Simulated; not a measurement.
# HgS, mode at q = (0, 0.25, -0.25) of 105.9i cm⁻¹, pattern of space group no. 62: energy from the parent against largest atomic shift, fitted and tested on a withheld row

System: HgS, mode at q = (0, 0.25, -0.25) of 105.9i cm⁻¹, pattern of space group no. 62, 4 Hg and 4 S in the cell. Cell as run: a = 3.855, b = 5.452, c = 7.711 Å, angles 90.0, 90.0, 90.0°, 8 atoms. From the study “What HgS (Fm-3m) distorts into”.

Method: DFT PBEsol, scalar-relativistic, plane waves, PAW; PAW set soft_1. Settings shared by all rows: cutoff 420 eV. Each path keeps the symmetry of its pattern, so a lower phase may lie along a pattern not tried. Spin-orbit coupling is left out, which can matter for the heavy elements here.

The table, with one value held back:

```csv
largest atomic shift (Å),energy from the parent (meV/atom)
0,0.00
0.04,-0.37
0.08,-1.50
0.14,?
0.22,-8.52
0.32,-9.97
0.45,3.95
0.6,53.01
```

**Question.** What energy from the parent should the row at largest atomic shift = 0.14 Å hold? Fit a suitable law to the other rows.

**Law.** Measured from the parent, where it is zero, the energy is expanded in even powers of the amplitude, as for a mode whose two signs are alike. In symbols, E = c2 u² + c4 u⁴ + c6 u⁶, with energy from the parent in meV/atom.

**Fit.** Least squares on 6 rows gives c2 = -248.468, c4 = 1612.96 and c6 = -1427.13.

```csv
largest atomic shift (Å),computed,fit,computed − fit
0.04,-0.37,-0.393,0.023
0.08,-1.50,-1.525,0.025
0.22,-8.52,-8.409,-0.111
0.32,-9.97,-10.062,0.092
0.45,3.95,3.976,-0.026
0.6,53.01,53.007,0.003
```

The quadratic term is negative, so the parent is unstable along this mode; the fit's minimum lies at u = 0.295 Å, 10.3 meV/atom down.

**Prediction.** At largest atomic shift = 0.14 Å the law predicts -4.261 meV/atom. The computed value is -4.39 meV/atom, 0.129 below the prediction. The row lies between fitted rows, so this is an interpolation. The miss is 2.1 times the rms residual of the fit, 0.061.

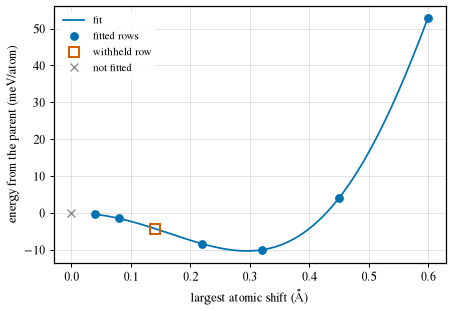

The rows, the fitted law and the withheld row.

Wall times in the study that this comes from, which may hold more runs than are used here (PBEsol, HgS, cutoff 420 eV), all on 4 threads of Arm Neoverse V1, shared host:

| run | atoms | k-mesh | q-mesh | runs | wall time |
| --- | --- | --- | --- | --- | --- |
| SCF | 2 | 6×6×6 | – | 1 | 1 s |
| cell relaxation | 2 | 14×14×14 | – | 1 | 6.5 s |
| cell relaxation | 2 | 16×16×16 | – | 1 | 5.9 s |
| DFPT phonons | 2 | 16×16×16 | – | 1 | 18 s |
| DFPT phonons | 2 | 16×16×16 | 4×4×4 | 3 | 9.8 to 10 min each |
| SCF | 2 | 16×16×16 | – | 2 | 1.8 to 2 s each |
| SCF | 4 | 15×15×15 | – | 24 | 10 to 58 s each |
| cell relaxation | 4 | 15×15×15 | – | 2 | 5.6 to 7.5 min each |
| cell relaxation | 4 | 8×8×4 | – | 1 | 9.9 s |
| DFPT phonons and Raman tensors | 4 | 8×8×4 | – | 1 | 14 min |
| cell relaxation | 4 | 12×12×8 | – | 1 | 44 s |
| DFPT phonons | 4 | 12×12×8 | – | 1 | 3.7 min |
| SCF | 8 | 10×8×6 | – | 8 | 17 to 20 s each |

[Logs are printed without paths, hosts, clocks, repeated set-up lines and the standing remarks that a program may print on its own settings, such as how far it seeks lower states.]

[Hosts, paths, dates, database ids (printed as entryN), source tags and the programs' standing remarks are cut or masked in the printed files.]
